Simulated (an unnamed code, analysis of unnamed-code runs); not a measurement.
# V_S-F_S in monolayer BiS2: energy, spin and levels

Question: what does V_S-F_S cost in monolayer BiS2, which spin state does it take, and where do its states lie against the vacuum level? Model: a cell of 36 host atoms with 2 S taken out and 1 F put in, with vacuum above and below.

Method: plane-wave PAW DFT, PBE; supercells relaxed in a periodic cell with vacuum, the primitive cell and the final single points with the Coulomb interaction cut along the normal, in the unnamed code.

### 1. The structure

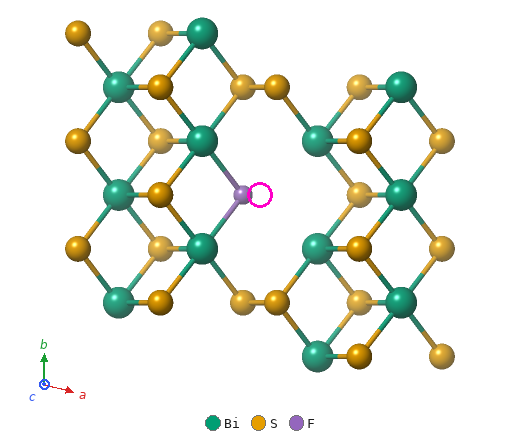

Start, viewed from above; bismuth teal, sulfur orange, fluorine purple. A ring marks the centre wherever it is empty.

The cell holds 35 atoms: 12 Bi, 22 S and 1 F. Cell: a = 15.711 Å, b = 12.316 Å, c = 33.000 Å, α = 90.0°, β = 90.0°, γ = 105.1°. It derives from BiS2 (BiS2 monolayer (from C2/m)), repeated 2×3×1. Vacuum lies along c. Nearest the centre at fractional (0.344, 0.448, 0.500): F10 at 1.06 Å, Bi7 at 3.04 Å, Bi1 at 3.04 Å, Bi8 at 3.04 Å, Bi2 at 3.04 Å, S28 at 4.11 Å, S9 at 4.11 Å, S6 at 4.24 Å.

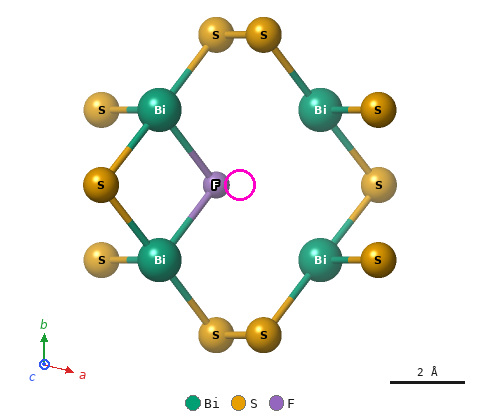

The atoms within 5 Å of the centre. A ring marks the centre wherever it is empty.

Coordinates:

```xyz
35
Lattice="15.7091 -0.2336 0.0000 -3.0410 11.9345 0.0000 0.0000 0.0000 33.0000" Properties=species:S:1:pos:R:3
Bi    6.6742    3.8189   16.0405
Bi    2.4102    2.7324   16.9595
S     1.3688    0.3488   18.0652
S     4.4215    1.1267   15.6658
S     0.8746    2.3411   14.9348
S     5.6765    1.4464   17.3342
Bi    5.6605    7.7971   16.0405
Bi    1.3965    6.7105   16.9595
S     0.3552    4.3270   18.0652
F     3.4079    5.1048   15.6658
S    -0.1391    6.3193   14.9348
Bi    4.6468   11.7752   16.0405
Bi    0.3828   10.6887   16.9595
S    -0.6585    8.3051   18.0652
S     2.3942    9.0830   15.6658
S    -1.1527   10.2974   14.9348
S     3.6491    9.4028   17.3342
Bi   14.5287    3.7021   16.0405
Bi   10.2647    2.6156   16.9595
S     9.2234    0.2320   18.0652
S    12.2761    1.0099   15.6658
S     8.7292    2.2243   14.9348
S    13.5310    1.3296   17.3342
Bi   13.5151    7.6803   16.0405
Bi    9.2510    6.5937   16.9595
S     8.2097    4.2102   18.0652
S    11.2624    4.9880   15.6658
S     7.7155    6.2025   14.9348
S    12.5174    5.3078   17.3342
Bi   12.5014   11.6584   16.0405
Bi    8.2374   10.5719   16.9595
S     7.1960    8.1883   18.0652
S    10.2487    8.9662   15.6658
S     6.7018   10.1806   14.9348
S    11.5037    9.2860   17.3342
```

The cell's shortest repeat is 12.3 Å.

### 2. The perfect sheet

One layer is cut from the bulk crystal and relaxed, atoms and in-plane cell, with the Coulomb interaction cut along the normal so that the layer doesn't feel its images.

cell/input.yaml reads:

```yaml
crystal:
  lattice:
    - [8.189073, 0.0, 0.0]
    - [-0.998575, 3.918884, 0.0]
    - [0.0, 0.0, 26.889766]
  atoms:
    - { symbol: Bi, position: [1.0, 1.0, 0.4658301] }
    - { symbol: Bi, position: [0.3743073, 0.6871536, 0.5341699] }
    - { symbol: S, position: [0.1408434, 0.0704217, 0.5537336] }
    - { symbol: S, position: [0.5709513, 0.2854757, 0.4824819] }
    - { symbol: S, position: [0.2334639, 0.6167319, 0.4462664] }
    - { symbol: S, position: [0.8033559, 0.401678, 0.5175181] }
  periodic: [true, true, false]
basis:
  ecutwfc: 420
  xc_grid: 2
hamiltonian:
  xc: pbe
kpoints:
  mp_grid: { grid: [9, 9, 1] }
scf:
  occupations: { method: fermi_dirac, width: 0.02 }
  max_iter: 60
relax:
  f_tol: 0.005
  max_steps: 60
  cell: {}
output:
  forces: true
checkpoint:
  write: "../cell.run"
  compress: false
  write_wavefunctions: false
  write_every: 100000
```

The run is started by

```
$ dft run input.yaml --threads 4 --pin off --max-ram 10362MiB --backend cpu --events-out ev --progress --plain --runs-dir out
```

Numbers of over 12 decimals in the logs are rounded to 6 here.

The program printed:

```text
[... repeated set-up lines and file paths are left out, and long positions are rounded to six places ...]
Warning: crystal.periodic: the lattice vector that does not repeat stood 0.000° off the slab's normal, 26.890 Å along it as the deck builds it. [...]
crystal.periodic: the lattice vector that does not repeat stood 0.000° off the slab's normal, 26.890 Å along it as the deck builds it. [...]
Engine: dft, aarch64-unknown-linux-gnu
Pseudopotentials: kind: paw
Pseudopotential: Bi, paw, valence charge 15, recommended cutoff 420 eV (normal), Bi.paw
Pseudopotential: S, paw, valence charge 6, recommended cutoff 420 eV (normal), S.paw
Functional definition: PBE
  parameter kappa = 0.804
  parameter beta = 0.066725
  exchange = pbe_x(kappa = kappa, mu = beta*pi^2/3)
  correlation = pbe_c(beta = beta)
Crystal: 6 atoms, lattice volume = 949.267 Å³
Basis set: ecut = 420 eV, 18611 PW (Γ), exchange–correlation on 120×60×400 points (8 copies of the dense FFT grid, shifted against one another)
Bands: 33, of which v1, the nominal top of the filled ones, is band 27 counted from 1 (26 counted from 0)
Symmetry: 4 space group operations
Space group: C2/m (ITA 12), of the structure as read, at distance tolerance 9.8e-5 Å
k-points: 25 of 81
Non-local potential: Bi, projectors of the file, l = 0: 2, l = 1: 2, l = 2: 2, l = 3: 2
Non-local potential: S, projectors of the file, l = 0: 2, l = 1: 2, l = 2: 2
PAW form: soft (Blöchl's): semilocal exchange-correlation on the pseudo side does not see the compensation charge
PAW one-centre angular grid: Bi, 590 points (default); XC on 64 Gauss nodes
PAW one-centre angular grid: S, 110 points (default); XC on 64 Gauss nodes
Initial density: superposition of atomic densities (neutral atoms: chi_scale 0, normalization atom), corrected by the library's trained network
Initial wavefunctions: pseudopotential atomic-orbital guess
Functional: x = pbe(κ = 0.804, μ = 0.219515), c = pbe(β = 0.066725)
SCF iter   1: F=—  HF=-28402.488314 eV  |F-HF|=—  |Δ(HF+E_count)|=         —  Δρ=1.02e-3  dr2=2.13e-2  ethr=1.77e-3  ⟨swp⟩=13.3  Hψ=5213  notcnv=0
preconditioner: auto → Resta (q_TF=auto, 1.692 Å⁻¹)  ε∞=1.7  [insulator: Δε(μ)=0.901 eV  Ē_g=8.406 eV  σ=0.020 eV  W_gap=1.00  n_scr=74 (ndim 8)  ℏωp=7.0 eV  f_vac=0.788  D(μ)=0.00/eV (n_scr^D=0)  ε∞_Penn≈1.7  vacuum switching on, ρ_ref=5.1e-3 e/Å³]
SCF iter   2: F=—  HF=-28402.489166 eV  |F-HF|=—  |Δ(HF+E_count)|=   8.52e-4  Δρ=6.20e-4  dr2=8.37e-3  ethr=3.94e-5  ⟨swp⟩=5.0  Hψ=2394  notcnv=0  defer=40
SCF iter   3: F=—  HF=-28402.488633 eV  |F-HF|=—  |Δ(HF+E_count)|=   5.32e-4  Δρ=3.14e-4  dr2=1.34e-3  ethr=1.55e-5  ⟨swp⟩=2.9  Hψ=1206  notcnv=0  defer=40
[...]
relax step  10: F+E_penalty+E_count = -28402.77964190 eV  Δ(F+E_penalty+E_count) = -2.225e-5 eV  max|allowed force component| = 7.542e-4 eV/Å  Δτ_max = 0.0011 Å  P = +0.001 N/m  Ω = 920.763 Å³  energy of the carried Pulay correction = +5.950e-4 eV  fix = [c, alpha, beta]  reactions: c -0.000 N/m; beta +0.000 N/m/rad  (6 SCF iters, dr2 threshold 3.27e-9 eV, accepted)
[...]
relax step  11: F+E_penalty+E_count = -28402.77907614 eV  Δ(F+E_penalty+E_count) = +5.658e-4 eV  max|allowed force component| = 7.414e-4 eV/Å  Δτ_max = 0.0000 Å  P = +0.001 N/m  Ω = 920.763 Å³  fix = [c, alpha, beta]  reactions: c -0.000 N/m; beta +0.000 N/m/rad  stress off target by 1.50e-3 N/m on what of the cell is left free  SCF on the basis re-selected at this cell (its energy is not comparable with the rows above)  (6 SCF iters)
basis re-selected at this cell: Δ(F+E_penalty+E_count) = +5.658e-4 eV, ΔP = -0.000 N/m vs the last step (what re-selecting the basis moved, of the pressure what is left beyond the Pulay correction that the steps carried, after the strain that the cell walked [...]
SCF converged after 6 iterations
Free energy (F): -28402.779076 eV
Harris-Foulkes:  -28402.779076 eV  (|F-HF|=1.90e-8)
Internal energy: -28402.779076 eV  (E = F + TS)
E sigma→0 (E₀):  -28402.779076 eV
Fermi energy:    -4.976979 eV
--- Per-component energies (eV) ---
  E_band       = -944.403411
  E_kinetic    = 1024.359265
  E_local      = -56244.506771  (includes V_loc(G=0)·N_el)
  E_nonlocal   = 1239.530804
  E_hartree    = 27131.963409
  E_xc         = -689.225703
  E_vxc        = -635.192377  (∫ρ·V_xc dr)
  E_paw        = -23727.317744  (= ΣΔE_a)
  E_vpaw       = -592.521152  (= ΣTr[D̂ρ^β])
  E_aug_tail   = -0.000869  (compensation charges beyond the density's cutoff)
  E_ewald      = 22862.418532
  E_smearing   = -0.000000  (= −TS)
  E_closure    = -0.000000  (closes the sum)
  Σ components = -28402.779076   (vs F -28402.779076, Δ=0.00e0)
--- Forces (eV/Å), atoms counted from 1 ---
  atom   1  Bi    -0.00022657    -0.00005773     0.00045885
  atom   2  Bi     0.00022657     0.00005773    -0.00045885
  atom   3  S     -0.00074135    -0.00018891     0.00032811
  atom   4  S      0.00016493     0.00004203    -0.00050962
  atom   5  S      0.00074135     0.00018891    -0.00032811
  atom   6  S     -0.00016493    -0.00004203     0.00050962
  max |Σ_I F_I| component: 2.17e-19 eV/Å
--- 2D stress c σ (N/m, compression-positive) ---
        0.001403       0.000371      -0.000000
        0.000371       0.000041      -0.000000
       -0.000000      -0.000000       0.000000
  P = ½ c Tr σ = 0.0007 N/m
--- Relaxed structure (10 steps of the walk, 10 accepted, 1 SCFs on fresh bases) ---
  F+E_penalty+E_count = -28402.77907614 eV   max|allowed force component| = 7.414e-4 eV/Å   (the final SCF, on the basis selected at the relaxed cell)
  cell:  # Å, volume = 920.7634 Å³
    - [7.854562, -0.116806, 0]
    - [-1.013682, 3.978172, 0]
    - [0, 0, 29.579536]
  atoms:
    - { symbol: Bi, position: [0.977314, 0.988657, 0.438999] }
    - { symbol: Bi, position: [0.396994, 0.698497, 0.470067] }
    - { symbol: S, position: [0.186295, 0.093147, 0.507448] }
    - { symbol: S, position: [0.601758, 0.300879, 0.426331] }
    - { symbol: S, position: [0.188013, 0.594006, 0.401619] }
    - { symbol: S, position: [0.772549, 0.386275, 0.482736] }
```

Elapsed: 2.6 min, on 4 threads of Arm Neoverse V1, shared host; peak memory 1.6 GiB; 10 min of CPU time.

The in-plane vectors went from 8.189 and 4.044 Å, as in the bulk, to 7.855 and 4.105 Å; the layer is 3.13 Å thick between its outer atoms.

### 3. Does the sheet stay flat and symmetric?

The defect-free supercell is relaxed from atoms displaced by 0.08 Å at random. A buckling or a charge-density wave of the sheet itself would otherwise be counted to the defect.

pristine.relax/input.yaml reads:

```yaml
crystal:
  lattice:
    - [15.7091232872, -0.2336114746, 0.0]
    - [-3.0410464325, 11.934516176, 0.0]
    - [0.0, 0.0, 15.0]
  atoms:
    - { symbol: Bi, position: [0.4886567769, 0.329552259, 0.469367298] }
    - { symbol: Bi, position: [0.1984968564, 0.2328322855, 0.530632702] }
    - { symbol: S, position: [0.0931472843, 0.0310490948, 0.6043462413] }
    - { symbol: S, position: [0.3008789244, 0.1002929748, 0.4443855167] }
[... 26 atom lines left out ...]
    - { symbol: Bi, position: [0.9886567769, 0.9962189256, 0.469367298] }
    - { symbol: Bi, position: [0.6984968564, 0.8994989521, 0.530632702] }
    - { symbol: S, position: [0.5931472843, 0.6977157614, 0.6043462413] }
    - { symbol: S, position: [0.8008789244, 0.7669596415, 0.4443855167] }
    - { symbol: S, position: [0.594006349, 0.864668783, 0.3956537587] }
    - { symbol: S, position: [0.8862747089, 0.795424903, 0.5556144833] }
basis:
  ecutwfc: 420
  xc_grid: 2
hamiltonian:
  xc: pbe
kpoints:
  mp_grid: { grid: [2, 1, 1] }
scf:
  occupations: { method: fermi_dirac, width: 0.01 }
  max_iter: 60
output:
  forces: true
relax:
  f_tol: 0.015
  max_steps: 100
  random_displacement: { amplitude: 0.08, seed: 8377 }
```

The program printed:

```text
[...]
Crystal: 36 atoms, lattice volume = 2801.555 Å³
Basis set: ecut = 420 eV, 54759 PW (Γ), exchange–correlation on 216×180×216 points (8 copies of the dense FFT grid, shifted against one another)
Bands: 198, of which v1, the nominal top of the filled ones, is band 162 counted from 1 (161 counted from 0)
Symmetry: 1 space group operations
k-points: 2
[...]
SCF iter   1: F=—  HF=-170415.704643 eV  |F-HF|=—  |Δ(HF+E_count)|=         —  Δρ=1.23e-3  dr2=5.53e-2  ethr=1.77e-3  ⟨swp⟩=8.0  Hψ=1641  notcnv=0  defer=1
[...]
SCF iter   7: F=-170415.749593 eV  HF=-170415.749589 eV  |F-HF|=3.33e-6  |Δ(HF+E_count)|=   1.47e-5  Δρ=9.77e-6  dr2=4.40e-6  ethr=1.74e-9  ⟨swp⟩=4.5  Hψ=1369  notcnv=0
SCF 1 converged in 7 iterations: F = -170415.749593 eV  dr2 = 4.40e-6
[...]
- { symbol: Bi, position: [0.488979, 0.663475, 0.467802] }
    - { symbol: Bi, position: [0.197688, 0.566584, 0.530594] }
    - { symbol: S, position: [0.091863, 0.364306, 0.604026] }
    - { symbol: S, position: [0.299743, 0.433862, 0.444189] }
    - { symbol: S, position: [0.094810, 0.532139, 0.394789] }
    - { symbol: S, position: [0.387064, 0.462679, 0.553889] }
    - { symbol: Bi, position: [0.488984, 0.996853, 0.468002] }
    - { symbol: Bi, position: [0.197724, 0.899914, 0.530441] }
[...]
- { symbol: Bi, position: [0.988874, 0.330201, 0.468301] }
    - { symbol: Bi, position: [0.697661, 0.233026, 0.530650] }
[...]
- { symbol: Bi, position: [0.988889, 0.663479, 0.468258] }
    - { symbol: Bi, position: [0.697679, 0.566407, 0.530615] }
[...]
- { symbol: Bi, position: [0.988867, 0.996934, 0.468019] }
    - { symbol: Bi, position: [0.697598, 0.899753, 0.530671] }
    - { symbol: S, position: [0.591577, 0.697622, 0.603793] }
    - { symbol: S, position: [0.799699, 0.767201, 0.444570] }
    - { symbol: S, position: [0.595009, 0.865491, 0.394684] }
    - { symbol: S, position: [0.886973, 0.796528, 0.554309] }
[key lines of the parts left out:]
SCF converged after 3 iterations
Free energy (F): -170416.567206 eV
Fermi energy:    -0.838605 eV
```

The job ended after 2.2 min (4 threads; peak memory 5.4 GiB).

At a 2×1×1 Γ-centred mesh the symmetric supercell lies within 4 meV an atom of the primitive cell's dense mesh.

It ends 0.002 eV below the symmetric cell, so the symmetric sheet is kept as the host.

### 4. Band edges against the vacuum level

With the interaction cut along the normal, the potential far from the sheet is the zero of energy, so band edges and defect states of different cells share one scale, as long as a cell has no dipole along the normal.

host/input.yaml reads:

```yaml
crystal:
  lattice:
    - [7.8545616436, -0.1168057373, 0.0]
    - [-1.0136821442, 3.9781720587, 0.0]
    - [0.0, 0.0, 33.0]
  atoms:
    - { symbol: Bi, position: [0.9773135539, 0.9886567769, 0.4860760446] }
    - { symbol: Bi, position: [0.3969937128, 0.6984968564, 0.5139239554] }
    - { symbol: S, position: [0.1862945686, 0.0931472843, 0.5474301097] }
    - { symbol: S, position: [0.6017578488, 0.3008789244, 0.4747206894] }
    - { symbol: S, position: [0.1880126981, 0.594006349, 0.4525698903] }
    - { symbol: S, position: [0.7725494178, 0.3862747089, 0.5252793106] }
  periodic: [true, true, false]
basis:
  ecutwfc: 420
  xc_grid: 2
hamiltonian:
  xc: pbe
kpoints:
  mp_grid: { grid: [4, 3, 1] }
  band_path: { path: [VBM, CBM], npoints: 1 }
scf:
  occupations: { method: fixed }
  max_iter: 60
output:
  forces: true
  eigenvalues: true
  write_potential: true
  volumetric_format: npy
```

The program printed:

```text
[...]
Warning: crystal.symmetry: narrowed to the stabiliser of the k-point mesh — unitary ops 4 → 2; [...]
[...]
Crystal: 6 atoms, lattice volume = 1027.237 Å³
Basis set: ecut = 420 eV, 20077 PW (Γ), exchange–correlation on 108×60×450 points (8 copies of the dense FFT grid, shifted against one another)
Bands: 33, of which v1, the nominal top of the filled ones, is band 27 counted from 1 (26 counted from 0)
Symmetry: 2 space group operations
k-points: 7 of 12
[...]
SCF iter   1: F=—  HF=-28402.756405 eV  |F-HF|=—  |Δ(HF+E_count)|=         —  Δρ=7.11e-4  dr2=5.43e-3  ethr=1.77e-3  ⟨swp⟩=7.6  Hψ=1172  notcnv=0  defer=26
[...]
SCF iter   7: F=-28402.760834 eV  HF=-28402.760834 eV  |F-HF|=1.25e-7  |Δ(HF+E_count)|=   1.36e-6  Δρ=2.28e-6  dr2=7.49e-8  ethr=1.85e-10  ⟨swp⟩=28.7  Hψ=3269  notcnv=0
SCF 1 converged in 7 iterations: F = -28402.760834 eV  dr2 = 7.49e-8
[...]
NSCF: frozen V_eff on 20 k-points
[...]
WARN: The input density's exchange-correlation potential varies sharply where the density is thin. Do not read a vacuum level from v_tot or v_xc, or from such a field of the output density. [...]
SCF converged after 7 iterations
Free energy (F): -28402.760834 eV
[...]
Internal energy: -28402.760834 eV  (E = F + TS)
E sigma→0 (E₀):  -28402.760834 eV
Fermi energy:    -5.719843 eV
[...]
--- Forces (eV/Å), atoms counted from 1 ---
  atom   1  Bi     0.02450377     0.00619059     0.02540138
  atom   2  Bi    -0.02450377    -0.00619059    -0.02540138
  atom   3  S     -0.01294576    -0.00328856    -0.00149303
  atom   4  S     -0.01666588    -0.00453163     0.00371905
  atom   5  S      0.01294576     0.00328856     0.00149303
  atom   6  S      0.01666588     0.00453163    -0.00371905
  max |Σ_I F_I| component: 8.67e-19 eV/Å
--- Band table (eV; the first three rows and the last of 7) ---
[...]
[... further k-points left out ...]
```

The job ended after 36 s (4 threads; peak memory 1.4 GiB; 2.2 min of CPU time).

In the SCF lines HF is the Harris–Foulkes energy and dr2 the Hartree energy of the density residual, in eV; the loop may stop once dr2 is under the threshold and the program's other checks hold. Hψ counts applications of the Hamiltonian.

The band edges were searched for over the zone, on the density of this mesh. The valence top lies 5.71 eV and the conduction bottom 4.23 eV below the vacuum level: a gap of 1.47 eV.

[end of part 1 of 3]

[Logs are printed without paths, hosts, clocks, repeated set-up lines and the standing remarks that a program may print on its own settings, such as how far it seeks lower states.]

[Hosts, paths, dates, database ids (printed as entryN), source tags and the programs' standing remarks are cut or masked in the printed files.]

[Maps of the electrostatic potential energy from the unnamed code leave out the sawtooth potential of an applied field or a dipole correction, so their vacuum need not be flat.]
